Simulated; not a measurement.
# Energies of collinear orders in KMnF₃

KMnF₃ in the cubic space group Pm3̄m, with a = 4.189 Å. Several collinear patterns were run to self-consistency, and a Heisenberg model was made from the exchange couplings of one of them. Level: PBEsol+U, with U = 4 eV on Mn d.

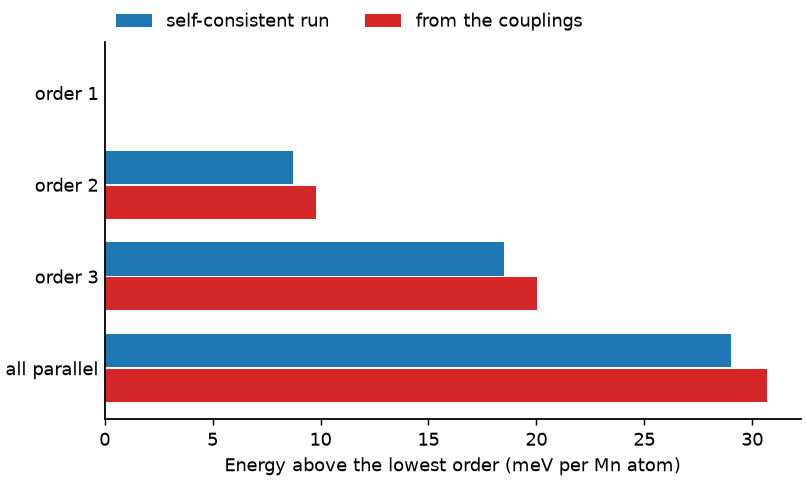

The table tells how many Mn neighbours at a given distance are antiparallel, for the strongest couplings that tell these orders apart (J in meV). Turning one neighbour from parallel to antiparallel adds 2J to the energy per atom.

| order | of 6 at 4.19 Å (J = −2.56) | of 12 at 5.92 Å (J = −0.03) | self-consistent (meV) | from couplings (meV) |
| --- | --- | --- | --- | --- |
| order 1 | 6 | 0 | 0.00 | 0.00 |
| order 2 | 4 | 8 | 8.74 | 9.79 |
| order 3 | 2 | 8 | 18.5 | 20.0 |
| all parallel | 0 | 0 | 29.0 | 30.7 |

Of the four collinear orders, order 1 is lowest, 8.74 meV under order 2. By the couplings that comes mainly from the neighbours at 4.19 Å, of which 6 point the other way in order 1 and 4 in order 2. The parallel order costs the most, 29.0 meV. Other patterns weren't tried. The couplings were taken from small rotations of the moments in the lowest state alone, yet they place the other orders to within 1.71 meV. In experiment too, the crystal is an antiferromagnet.

Values given without a source come from calculations.

Measured cost of the runs behind these results (PBEsol+U, spin-polarised, KMnF3, cutoff 420 eV), all on 4 threads of Arm Neoverse V1, shared host:

| run | atoms | k-mesh | wall time |
| --- | --- | --- | --- |
| SCF | 5 | 8×8×8 | 4.6 s |
| SCF | 10 | 4×8×8 | 5.1 s |
| SCF | 10 | 8×8×4 | 12 s |
| SCF | 10 | 8×4×8 | 11 s |
| SCF, exchange couplings and bands, from a saved state | 10 | 4×8×8 | 3.9 min |

Each time is that of one step. Some steps read the files of earlier runs, which need not all be listed here.
